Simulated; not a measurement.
**Run report: AlLiNH₃, single-point calculation**

- system: AlLiNH₃
- method: RKS wB97M-V/def2-TZVPP

The geometry is a minimum found at another level. The geometry comes from this level: PBE0-D4/def2-TZVP.

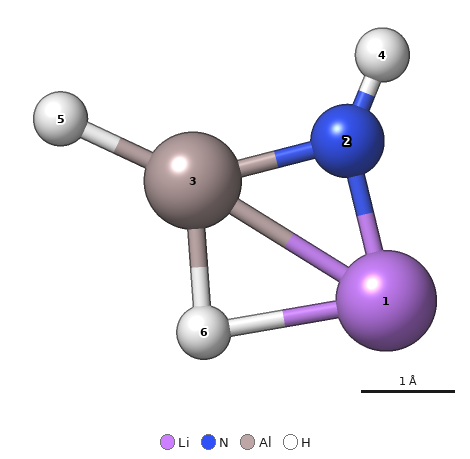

The structure (ball-and-stick view, seen on its broad side; atoms are numbered from 1 in the order of the input). Sticks mark near contacts. Bond lengths as drawn: Al–H 1.59 to 1.65 Å, Al–Li 2.47 Å, Al–N 1.73 Å, H–Li 2.01 Å, H–N 1.01 Å and Li–N 1.79 Å.

The input:
```yaml
crystal:
  periodic: [false, false, false]
  atoms:
    - {symbol: Li, position_ang: [-0.646709, -0.859463, 1.467798]}
    - {symbol: N, position_ang: [-0.221112, -1.001523, -0.260428]}
    - {symbol: Al, position_ang: [0.262098, 0.664539, -0.253926]}
    - {symbol: H, position_ang: [-0.191949, -1.631301, -1.047282]}
    - {symbol: H, position_ang: [0.846959, 1.772811, -1.225437]}
    - {symbol: H, position_ang: [-0.049277, 1.054927, 1.319265]}
basis:
  gaussian: {orbitals: def2-TZVPP}
hamiltonian: {xc: {name: wB97M-V}}
```

Run on 2 threads of Arm Neoverse V2, 23 GiB of memory available, shared host.

Command:
```bash
dft run in.yaml --threads 2 --pin off --events-out ev --progress --plain --max-ram 4352MiB
```

Log:
```
Functional definition: wB97M-V
  name "wB97M-V"
  cite "Mardirossian & Head-Gordon, J. Chem. Phys. 144, 214110 (2016) doi:10.1063/1.4952647"
  cite "Becke, J. Chem. Phys. 107, 8554 (1997) doi:10.1063/1.475007"
  cite "Vydrov & Van Voorhis, J. Chem. Phys. 133, 244103 (2010) doi:10.1063/1.3521275"
  # Of w^i u^j: cxij and so on, Table III.
  parameter omega = 0.3/bohr
  parameter cx = 0.15
  parameter cx01 = 1.007
  parameter cx10 = 0.259
  parameter css00 = 0.443
  parameter css04 = -1.437
  parameter css10 = -4.535
  parameter css20 = -3.390
  parameter css43 = 4.278
  parameter cos00 = 1.000
  parameter cos10 = 1.358
  parameter cos20 = 2.924
  parameter cos21 = -8.812
  parameter cos60 = -1.390
  parameter cos61 = 9.142
  parameter b = 6.0
  parameter c = 0.01
  gx(w, u) = 1 - cx + cx01*u + cx10*w
  gss(w, u) = css00 + css04*u^4 + css10*w + css20*w^2 + css43*w^4*u^3
  gos(w, u) = cos00 + cos10*w + (cos20 + cos21*u)*w^2 + (cos60 + cos61*u)*w^6
  exchange = spin_sum(e_x_unif_sr(omega)*gx(b97_w, b97_u_x)) + cx*exact_x_sr(omega) + exact_x_lr(omega)
  correlation = spin_sum(e_c_pw_mod_same_spin*gss(b97_w, b97_u_same))
      + integral(e_c_pw_mod_opposite_spin*gos(b97_w_opposite, b97_u_opposite)) + vv10(b, c)
749 factors; their error is unknown
219 factors; integrals over basis functions are off by at most 2.5e-5 eV
mean field evaluation 1: about -8330.7525 eV, gradient 7.0e1 eV
mean field evaluation 2: about -8314.1005 eV, gradient 1.0e2 eV
mean field evaluation 4: about -8340.8188 eV, gradient 1.0e0 eV
mean field evaluation 8: about -8340.8286 eV, gradient 4.0e-2 eV
mean field evaluation 16: about -8340.8334 eV, gradient 6.7e-5 eV
mean field -8340.83343683 eV, -306.5199751837 hartree, gradient 6.7e-5 eV, S^2 0.000000; 0 other end points of the search recorded, 0 dependent functions left out
reference -8340.83349821 eV, -306.5199774391 hartree; 13, 13 occupied and 121, 121 virtual orbitals, 749 factors
Total energy: -8340.83349821 eV, -306.5199774391 hartree
```

Results in brief:

| quantity | value |
| --- | --- |
| outcome | converged |
| total energy | −8340.8335 eV |
| SCF solution under orbital rotations | stable |
| wall time | 5 s (CPU time 9.6 s) |
| peak memory | 0.27 GiB |
